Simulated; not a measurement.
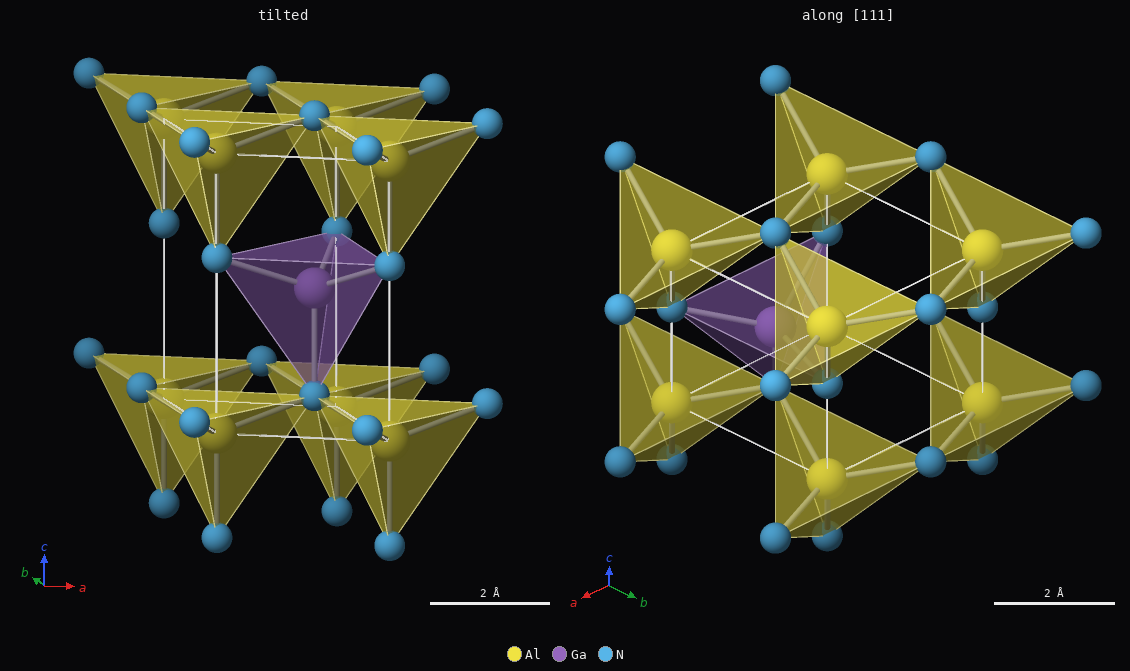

View slightly off an axis and along [111], drawn as a polyhedral model. One conventional unit cell is outlined, and atoms on its boundary appear in each equivalent place. A few atoms beyond the faces are included. Cell: a = 2.990 Å, b = 2.990 Å, c = 4.830 Å, α = 90.00°, β = 90.00°, γ = 120.00°.

The structure is one of AlGaN₂. The symmetry is that of P3m1 (No. 156), on a primitive hexagonal lattice. The cell comprises 1 formula unit: 1 Al, 1 Ga, 2 N. The polyhedra are AlN4 tetrahedra and GaN4 tetrahedra; they share corners. Al bonds to four N in a tetrahedral arrangement at about 1.8 Å. Each Ga atom is coordinated by four N in a tetrahedral arrangement at about 1.8 Å. N takes two kinds of site: 1c with three Al and one Ga in a tetrahedral arrangement (about 1.8 Å to Al, 1.9 Å to Ga); 1a with three Ga and one Al in a tetrahedral arrangement (about 1.8 Å to Ga, 1.8 Å to Al). The bonds build a three-dimensional framework.

It derives from a structure listed in the Materials Project. The cell was then strained or its atoms displaced on purpose. The atoms were relaxed in a fixed cell with DFT LDA, scalar-relativistic, plane waves, PAW.

At this level of theory the cell isn't at rest (compressed, at 35 GPa), so its distances can differ from those at equilibrium, the more so the softer the solid.

Timing: the LDA elastic-constant run behind this (4 atoms in its input) took 4.1 min (wall time) on one thread of Intel Xeon 6975P-C (Granite Rapids), with a peak memory of 0.58 GiB. Command: `dft run input.yaml --threads 1 --pin off --max-ram 3072MiB --backend cpu --events-out ev --progress --plain --runs-dir out`. The host was shared, so the time is rough. The program was a development build.
